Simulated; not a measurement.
## Single-point calculation of CdHClO

CdHClO (P6₃mc, 8 atoms in the cell), computed with DFT PBE, scalar-relativistic, plane waves, PAW, no spin polarisation.

The structure derives from an entry of the Crystallography Open Database. Figures and captions count atoms from 1; the log counts them from 0 in places.

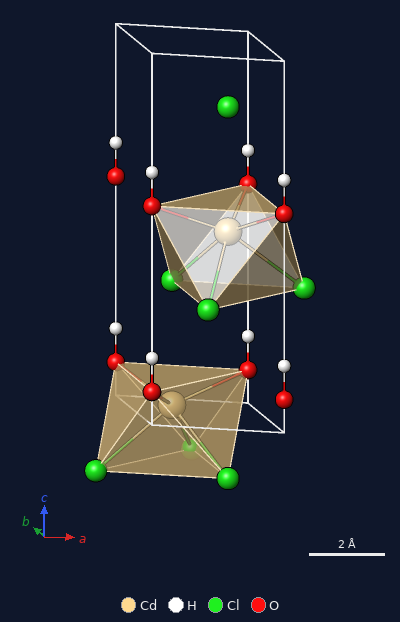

Fig. 1: The input geometry (polyhedral view of the cell of the calculation, seen slightly off an axis; polyhedra are completed across the faces of the cell). An atom can appear more than once, as a periodic image.

**Key numbers**

```tsv
quantity	value
outcome	converged
space group (tolerance 0.01 Å)	P6₃mc (186)
electrons treated	68
free energy	−19838.1823 eV
Fermi energy	6.661 eV
gap on the k-point mesh	2.62 eV
pressure	5.18 GPa
largest force (length of the vector)	2.560 eV/Å
hardware	2 threads of Arm Neoverse N1, 98 GiB of memory available, shared host
wall time	68 s (CPU time 2.2 min)
peak memory	0.43 GiB
```

**Input file**
```yaml
crystal:
  lattice:
    - [3.6648, 0.0, 0.0]
    - [-1.8324, 3.1738098998, 0.0]
    - [0.0, 0.0, 10.2305]
  atoms:
    - { symbol: Cd, position: [0.3333333333, 0.6666666667, 0.00791] }
    - { symbol: Cd, position: [0.6666666667, 0.3333333333, 0.50791] }
    - { symbol: H, position: [0.0, 0.0, 0.18] }
    - { symbol: H, position: [0.0, 0.0, 0.68] }
    - { symbol: Cl, position: [0.3333333333, 0.6666666667, 0.3433] }
    - { symbol: Cl, position: [0.6666666667, 0.3333333333, 0.8433] }
    - { symbol: O, position: [0.0, 0.0, 0.0892] }
    - { symbol: O, position: [0.0, 0.0, 0.5892] }
basis:
  ecutwfc: 420
  fft_grid_basis: typed
kpoints:
  mp_grid: { grid: [9, 9, 4] }
hamiltonian:
  xc: pbe
  pseudopotentials: { kind: paw }
scf:
  occupations: { method: gaussian, width: 0.05 }
output:
  forces: true
  stress: true
  eigenvalues: true
  bader: true
  write_density: true
  volumetric_format: npy
  elf: true
```

Launch command:
```bash
dft run input.yaml --threads 2 --pin off --max-ram 4096MiB --backend cpu --events-out ev --progress --plain --runs-dir out
```

**What the program printed**
```
Engine: dft, aarch64-unknown-linux-gnu
Pseudopotentials: kind: paw
Pseudopotential: Cd, paw, valence charge 20, recommended cutoff 420 eV (normal), Cd.paw
Pseudopotential: H, paw, valence charge 1, recommended cutoff 420 eV (normal), H.paw
Pseudopotential: Cl, paw, valence charge 7, recommended cutoff 420 eV (normal), Cl.paw
Pseudopotential: O, paw, valence charge 6, recommended cutoff 420 eV (normal), O.paw
Functional definition: PBE
  parameter kappa = 0.804
  parameter beta = 0.06672455060314922
  exchange = pbe_x(kappa = kappa, mu = beta*pi^2/3)
  correlation = pbe_c(beta = beta)
Crystal: 8 atoms, lattice volume = 118.995 Å³
Basis set: ecut = 420 eV, 2303 PW (Γ), exchange–correlation on 50×50×144 points (8 copies of the dense FFT grid, shifted against one another)
Bands: 42, of which v1, the nominal top of the filled ones, is band 34 counted from 1 (33 counted from 0)
Symmetry: 12 space group operations
Space group: P63mc (ITA 186), of the structure as read, at distance tolerance 4.9e-5 Å
k-points: 36 of 324 (time reversal used)
Non-local potential: Cd, projectors of the file, l = 0: 3, l = 1: 2, l = 2: 2, l = 3: 1
Non-local potential: H, projectors of the file, l = 0: 2, l = 1: 1
Non-local potential: Cl, projectors of the file, l = 0: 2, l = 1: 2, l = 2: 2
Non-local potential: O, projectors of the file, l = 0: 2, l = 1: 2, l = 2: 1
PAW form: soft (Blöchl's): semilocal exchange-correlation on the pseudo side does not see the compensation charge
PAW one-centre angular grid: Cd, 590 points (default); XC on 64 Gauss nodes
PAW one-centre angular grid: H, 110 points (default); XC on 64 Gauss nodes
PAW one-centre angular grid: Cl, 110 points (default); XC on 64 Gauss nodes
PAW one-centre angular grid: O, 110 points (default); XC on 64 Gauss nodes
Initial density: superposition of atomic densities (neutral atoms: chi_scale 0, normalization atom), corrected by the library's trained network
Initial wavefunctions: pseudopotential atomic-orbital guess
Functional: x = pbe(κ = 0.804, μ = 0.2195149727645171), c = pbe(β = 0.06672455060314922)
SCF iter   1: F=—  HF=-19838.182665 eV  |F-HF|=—  |Δ(HF+E_count)|=         —  Δρ=1.18e-3  dr2=1.02e-3  ethr=1.77e-3  ⟨swp⟩=6.1  Hψ=5868  notcnv=0  defer=20
preconditioner: auto → Resta (q_TF=auto, 2.485 Å⁻¹)  ε∞=4.2  [insulator: Δε(μ)=2.631 eV  Ē_g=13.666 eV  σ=0.050 eV  W_gap=1.00  n_scr=38 (ndim 8)  ℏωp=24.5 eV  f_vac=0.082  D(μ)=0.00/eV (n_scr^D=0)  ε∞_Penn≈4.2]
SCF iter   2: F=—  HF=-19838.182346 eV  |F-HF|=—  |Δ(HF+E_count)|=   3.19e-4  Δρ=6.54e-4  dr2=3.73e-4  ethr=1.50e-6  ⟨swp⟩=3.1  Hψ=3455  notcnv=0  defer=46
SCF iter   3: F=—  HF=-19838.182328 eV  |F-HF|=—  |Δ(HF+E_count)|=   1.80e-5  Δρ=3.56e-4  dr2=9.66e-5  ethr=5.49e-7  ⟨swp⟩=2.0  Hψ=2321  notcnv=0  defer=46
SCF iter   4: F=—  HF=-19838.182326 eV  |F-HF|=—  |Δ(HF+E_count)|=   1.72e-6  Δρ=7.97e-5  dr2=7.50e-6  ethr=1.42e-7  ⟨swp⟩=2.0  Hψ=2321  notcnv=0  defer=46
SCF iter   5: F=—  HF=-19838.182324 eV  |F-HF|=—  |Δ(HF+E_count)|=   2.09e-6  Δρ=2.94e-5  dr2=1.17e-6  ethr=1.10e-8  ⟨swp⟩=2.0  Hψ=2177  notcnv=0  defer=46
SCF iter   6: F=—  HF=-19838.182324 eV  |F-HF|=—  |Δ(HF+E_count)|=   7.70e-8  Δρ=8.22e-6  dr2=1.02e-7  ethr=1.72e-9  ⟨swp⟩=2.0  Hψ=2285  notcnv=0  defer=46
SCF iter   7: F=-19838.182325 eV  HF=-19838.182325 eV  |F-HF|=2.69e-10  |Δ(HF+E_count)|=   6.01e-8  Δρ=3.45e-6  dr2=1.20e-8  ethr=1.47e-10  ⟨swp⟩=9.2  Hψ=6271  notcnv=0
SCF 1 converged in 7 iterations: F = -19838.182325 eV  dr2 = 1.20e-8
  greatest PAW one-centre occupation: 1.000 electrons in one spin orbital (limit 2), on the Cd atom at site 1 (counted from 0), in its partial waves of l = 1
SCF converged after 7 iterations
Free energy (F): -19838.182325 eV
Harris-Foulkes:  -19838.182325 eV  (|F-HF|=2.69e-10)
Internal energy: -19838.182325 eV  (E = F + TS)
E sigma→0 (E₀):  -19838.182325 eV
Fermi energy:    6.660568 eV
--- Per-component energies (eV) ---
  E_band       = -1063.045523
  E_kinetic    = 1713.958743
  E_local      = -9475.512251  (includes V_loc(G=0)·N_el)
  E_nonlocal   = 229.469453
  E_hartree    = 4260.634769
  E_xc         = -731.925663
  E_vxc        = -897.015800  (∫ρ·V_xc dr)
  E_paw        = -9808.049509  (= ΣΔE_a)
  E_vpaw       = -1155.227744  (= ΣTr[D̂ρ^β])
  E_aug_tail   = 0.002487  (compensation charges beyond the density's cutoff)
  E_ewald      = -6026.760353
  E_smearing   = -0.000000  (= −TS)
  E_closure    = -0.000000  (closes the sum)
  Σ components = -19838.182325   (vs F -19838.182325, Δ=0.00e0)
--- Forces (eV/Å), atoms counted from 1 ---
  atom   1  Cd     0.00000000    -0.00000000     0.02755403
  atom   2  Cd     0.00000000     0.00000000     0.02755403
  atom   3  H     -0.00000000    -0.00000000     2.56042218
  atom   4  H     -0.00000000     0.00000000     2.56042218
  atom   5  Cl     0.00000000     0.00000000    -0.06087169
  atom   6  Cl    -0.00000000    -0.00000000    -0.06087169
  atom   7  O      0.00000000     0.00000000    -2.52713632
  atom   8  O      0.00000000    -0.00000000    -2.52713632
  max |Σ_I F_I| component: 6.36e-5 eV/Å
--- Stress (GPa, compression-positive) ---
        3.242682       0.000000      -0.000000
        0.000000       3.242682       0.000000
       -0.000000       0.000000       9.060811
  P = ⅓ Tr σ = 5.1821 GPa (51.821 kbar)
--- Band table (eV; the first three rows and the last of 36) ---
  k-point 0: bands = ["-94.4902", "-94.4902", "-55.6235", "-55.6235", "-55.5636", "-55.5636", "-55.5635", "-55.5635", "-12.7940", "-12.7730", "-8.2508", "-8.1735", "-1.6272", "-1.3507", "-1.1062", "-1.1062", "-1.0964", "-1.0964", "-0.4739", "-0.4739", "-0.4691", "-0.4691", "0.6972", "0.8099", "2.7096", "3.7697", "4.4853", "4.4853", "4.6862", "4.6862", "5.1745", "5.1745", "5.3499", "5.3499", "7.9706", "10.0616", "11.4595", "11.9434", "15.9871", "16.0048", "16.0048", "16.2069"]
  k-point 1: bands = ["-94.4902", "-94.4902", "-55.6235", "-55.6235", "-55.5636", "-55.5636", "-55.5635", "-55.5635", "-12.7909", "-12.7760", "-8.2396", "-8.1849", "-1.5886", "-1.3933", "-1.1047", "-1.1047", "-1.0978", "-1.0978", "-0.4732", "-0.4732", "-0.4698", "-0.4698", "0.7073", "0.7844", "2.8567", "3.5974", "4.5095", "4.5095", "4.6488", "4.6488", "5.2083", "5.2083", "5.3298", "5.3298", "8.2326", "9.6366", "11.6816", "11.9488", "15.8921", "15.9160", "16.0355", "16.0355"]
  k-point 2: bands = ["-94.4902", "-94.4902", "-55.6235", "-55.6235", "-55.5636", "-55.5636", "-55.5636", "-55.5636", "-12.7835", "-12.7835", "-8.2123", "-8.2123", "-1.4929", "-1.4929", "-1.1013", "-1.1013", "-1.1013", "-1.1013", "-0.4715", "-0.4715", "-0.4715", "-0.4715", "0.7385", "0.7385", "3.2152", "3.2152", "4.5729", "4.5729", "4.5729", "4.5729", "5.2751", "5.2751", "5.2751", "5.2751", "8.8787", "8.8787", "11.9016", "11.9016", "15.8071", "15.8071", "16.1088", "16.1088"]
  k-point 35: bands = ["-94.4901", "-94.4901", "-55.6231", "-55.6231", "-55.5659", "-55.5659", "-55.5657", "-55.5657", "-12.6578", "-12.6578", "-7.7902", "-7.7902", "-1.1422", "-1.1422", "-0.7916", "-0.7916", "-0.6513", "-0.6513", "-0.5314", "-0.5314", "-0.4779", "-0.4779", "1.0506", "1.0506", "1.8556", "1.8556", "2.9490", "2.9490", "3.4463", "3.4463", "3.8799", "3.8799", "5.1172", "5.1172", "11.3761", "11.3761", "13.6438", "13.6438", "14.1709", "14.1709", "15.0017", "15.0017"]
--- Bader charges: 8 sites ---
  site symbol  charge [e]  shift [e]
     0     Cd      1.2338     0.0020
     1     Cd      1.2338     0.0020
     2      H      0.5831     0.0041
     3      H      0.5831     0.0041
     4     Cl     -0.6351     0.0005
     5     Cl     -0.6351     0.0005
     6      O     -1.1818     0.0056
     7      O     -1.1818     0.0056
  estimated error of the sums over rays = 3.1e-4 e
```

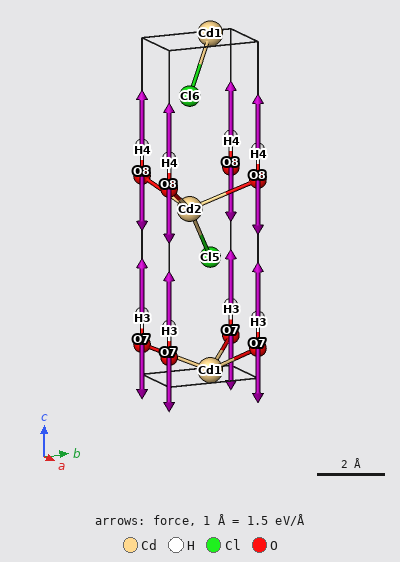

Fig. 2: Forces on the atoms as pink arrows (ball-and-stick view of the cell of the calculation, seen slightly off an axis; atoms are numbered from 1 in the order of the input); the smallest are left out. The largest act on H3, H4 (2.56 eV/Å); O7, O8 (2.53 eV/Å). The geometry is not a stationary point of this energy.
